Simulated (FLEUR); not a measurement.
# Sc: 7 runs along one coordinate

System: Sc (P-1, 1 atom in the cell).
Method: Kohn-Sham DFT of a periodic cell, PBE, all-electron, no spin polarisation (FLEUR MaX-R8.1 (later development tree)).

The 7 runs differ only in the geometry, by an even scaling of the cell at fixed fractional positions. The structure derives from a Materials Project entry.

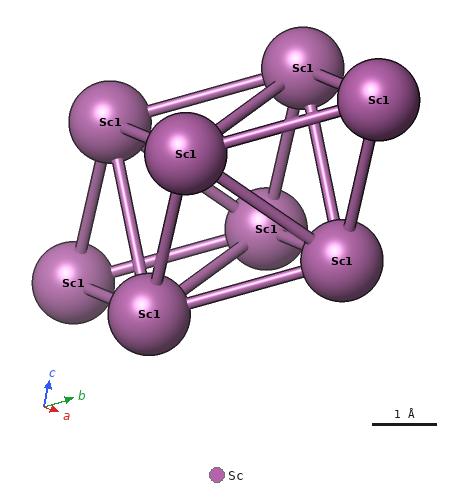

Figure 1. The structure of run 4 (ball-and-stick view of the cell of the calculation, seen slightly off an axis; atoms are numbered from 1 in the order of the input).

## Input of run 4
```
<?xml version="1.0" encoding="UTF-8" standalone="no"?>
<fleurInput fleurInputVersion="0.39">
   <comment>
      Sc                                                                                                  
   </comment>
   <calculationSetup>
      <cutoffs Kmax="4.1" Gmax="12.7" GmaxXC="12.7" numbands="0"/>
      <scfLoop itmax="60" minDistance="0.00001" maxIterBroyd="15" imix="Anderson" alpha="0.05" precondParam="0.0" spinf="2.0" sdNocoIR="T"/>
      <coreElectrons ctail="T" frcor="F" kcrel="0" coretail_lmax="0"/>
      <xcFunctional name="pbe" relativisticCorrections="F"/>
      <magnetism jspins="1"/>
      <soc l_soc="F" theta="0.0" phi="0.0" spav="F"/>
      <expertModes spex="0" secvar="F"/>
      <geometryOptimization l_f="T" forcealpha="1.0" forcemix="BFGS" epsdisp="0.0005" epsforce="0.0002"/>
      <ldaU l_linMix="F" mixParam="0.05" spinf="1.0"/>
   </calculationSetup>
   <cell>
      <bzIntegration valenceElectrons="11.0" mode="hist" fermiSmearingEnergy="0.00183747">
         <kPointListSelection listName="default-1"/>
         <!-- k-points included here -->
         <xi:include xmlns:xi="http://www.w3.org/2001/XInclude" href="kpts.xml"> </xi:include>
      </bzIntegration>
      <!-- symmetry operations included here -->
      <xi:include xmlns:xi="http://www.w3.org/2001/XInclude" href="sym.xml"> </xi:include>
      <bulkLattice scale="1.0">
         <bravaisMatrix>
            <row-1>    6.0508306408215020     0.0000000000000000     0.0000000000000000</row-1>
            <row-2>    2.8385724221122164     5.3746468017923688     0.0000000000000000</row-2>
            <row-3>    2.9271737175447115     1.7507307266812497     5.0534701490645242</row-3>
         </bravaisMatrix>
      </bulkLattice>
   </cell>
   <atomSpecies>
      <species name="Scandium (Sc)" element="Sc" atomicNumber="21">
         <mtSphere radius="2.66" gridPoints="879" logIncrement="0.014"/>
         <atomicCutoffs lmax="11" lnonsphr="8"/>
         <electronConfig flipSpins="F">
            <coreConfig>(1s1/2) (2s1/2) (2p1/2) (2p3/2)</coreConfig>
            <valenceConfig>(3s1/2) (3p1/2) (3p3/2) (4s1/2) (3d3/2) (3d5/2)</valenceConfig>
            <stateOccupation state="(3d3/2)" spinUp="0.200000" spinDown="0.200000"/>
            <stateOccupation state="(3d5/2)" spinUp="0.300000" spinDown="0.300000"/>
         </electronConfig>
         <energyParameters s="4" p="4" d="3" f="4"/>
         <lo type="SCLO" l="0" n="3" eDeriv="0"/>
         <lo type="SCLO" l="1" n="3" eDeriv="0"/>
         <lo type="SCLO" l="1" n="3" eDeriv="1"/>
         <lo type="SCLO" l="2" n="3" eDeriv="2"/>
         <lo type="SCLO" l="3" n="4" eDeriv="2"/>
      </species>
   </atomSpecies>
   <atomGroups>
      <atomGroup species="Scandium (Sc)">
         <relPos label="                   1">.0000000000 .0000000000 .0000000000</relPos>
         <force calculate="T" relaxXYZ="TTT"/>
      </atomGroup>
   </atomGroups>
   <output dos="F" band="F" slice="F">
      <checks vchk="F" cdinf="F"/>
      <bandDOS minEnergy="-.5*Htr" maxEnergy="0.5*Htr" sigma="0.015" storeEVData="T"/>
      <vacuumDOS vacdos="F" integ="F" star="F" nstars="0" locx1="0.0" locy1="0.0" locx2="0.0" locy2="0.0" nstm="0" tworkf="0.0"/>
      <unfoldingBand unfoldBand="F" supercellX="1" supercellY="1" supercellZ="1"/>
      <plotting iplot="0" polar="F">
         <plot TwoD="T" vec1="  1.0  0.0  0.0" vec2="  0.0  1.0  0.0" vec3="  0.0  0.0  1.0" zero="  0.0  0.0  0.0" file="plot"/>
      </plotting>
      <chargeDensitySlicing numkpt="0" minEigenval="0.0" maxEigenval="0.0" nnne="0" pallst="F"/>
      <specialOutput eonly="F"/>
      <moessbauerParams electricFieldGradient="T" isomerShift="T" coreHyperfine="T" valenceHyperfine="T"/>
      <magneticCircularDichroism mcd="F" energyLo="-10.0" energyUp="0.0"/>
   </output>
  <!-- We include the file relax.xml here to enable relaxations (see documentation) -->
  <xi:include xmlns:xi="http://www.w3.org/2001/XInclude" href="relax.xml"> <xi:fallback/> </xi:include>
</fleurInput>
```

Command:
```bash
inpgen -f crystal.txt -profile fastHighL; fleur_MPI
```

Lattice vectors (Å) and fractional positions of run 4:
```
   3.201962    0.000000    0.000000
   1.502108    2.844141    0.000000
   1.548994    0.926447    2.674181
Sc  0.000000  0.000000  0.000000
```

Run 2 has the same physical settings and fractional positions; its lattice vectors (Å) are:
```
   3.158687    0.000000    0.000000
   1.481807    2.805702    0.000000
   1.528059    0.913926    2.638039
```

## Results, with one run withheld

| run | volume per atom (Å³) | free energy per atom, from the lowest run given (meV) |
| --- | --- | --- |
| 1 | 22.892 | 23.28 |
| 2 | 23.379 | ? |
| 3 | 23.866 | 4.63 |
| 4 | 24.353 | 0.71 |
| 5 | 24.840 | 0.00 |
| 6 | 25.327 | 2.27 |
| 7 | 25.815 | 7.29 |

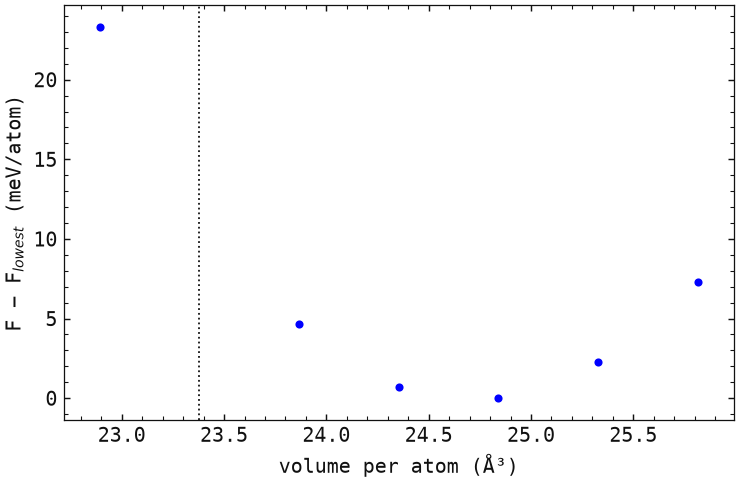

Figure 2. Free energy per atom of the runs given; the dotted line marks run 2.

Estimate the energy of run 2 from the others.

A cubic polynomial in V^(−2/3) (the Birch–Murnaghan form), fitted to the 6 runs given, misses them by under 0.01 meV per atom. With x = V^(−2/3) − 0.11860 Å⁻², it reads F = 0.21193 + 901.23 x + 6.2769e+05 x² − 2.3149e+06 x³ (meV per atom). At run 2 it gives 12.06 meV per atom, and the run itself gives 12.06. The fit has its minimum at 24.707 Å³ per atom, where V d²F/dV² gives 50.7 GPa. Cell shape and fractional positions are held, so this is the stiffness under even scaling; the relaxed bulk modulus wasn't computed.

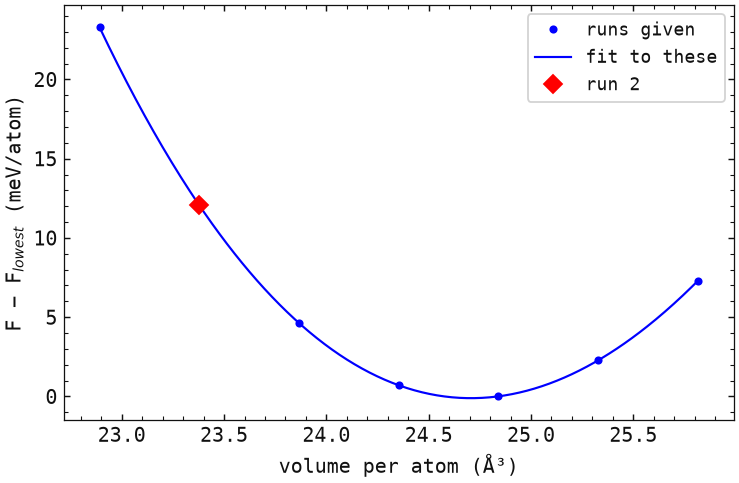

Figure 3. The fit and the withheld run.

## Output (run 2)
```
Welcome to FLEUR        (www.flapw.de)
      MaX-Release 8.1          (www.max-centre.eu)

 ========== k-point set info ==========
 Selected k-point list: default-1
 k-point list type: mesh
 10 x 10 x 10
 Number of k points: 504

 ------------Calculation Setup---------------------------
 Number of MPI-tasks      :            1
 Number of PE/node        :            1
 Number of OMP-threads    :            1
 Most efficient MPI parallelization for:
           1           2           3           4           6           7           8           9          12          14          18          21          24          28          36          42          56          63          72          84         126         168         252         504
 Additional eigenvalue parallelization possible
 Number of basis functions:          227
 Approximate size of matrices (H+S) per k-point:         0.001 GB
 --------------------------------------------------------

 Iteration:     1   Distance:       2.56241416 me/bohr^3

 Iteration:     2   Distance:       2.34838146 me/bohr^3

 Iteration:     3   Distance:       1.02225064 me/bohr^3

 Iteration:     4   Distance:       0.32486041 me/bohr^3

 Iteration:     5   Distance:       0.13783891 me/bohr^3

 Iteration:     6   Distance:       0.04022366 me/bohr^3

 Iteration:     7   Distance:       0.02381465 me/bohr^3

 Iteration:     8   Distance:       0.00124020 me/bohr^3

 Iteration:     9   Distance:       0.00120395 me/bohr^3

 Iteration:    10   Distance:       0.00019191 me/bohr^3

 Iteration:    11   Distance:       0.00001720 me/bohr^3

 Iteration:    12   Distance:       0.00000728 me/bohr^3

 ********************************************************************
 Run finished successfully
 Stop message:
   all done
 ********************************************************************
```

Wall-clock times: PBE equation of state (6 runs), 98 s to 2.1 min each; PBE single point, 5.6 min. They ran on one thread of Arm Neoverse V1. Each time covers all that its run computed. The hosts were shared with other jobs, which can slow a run.
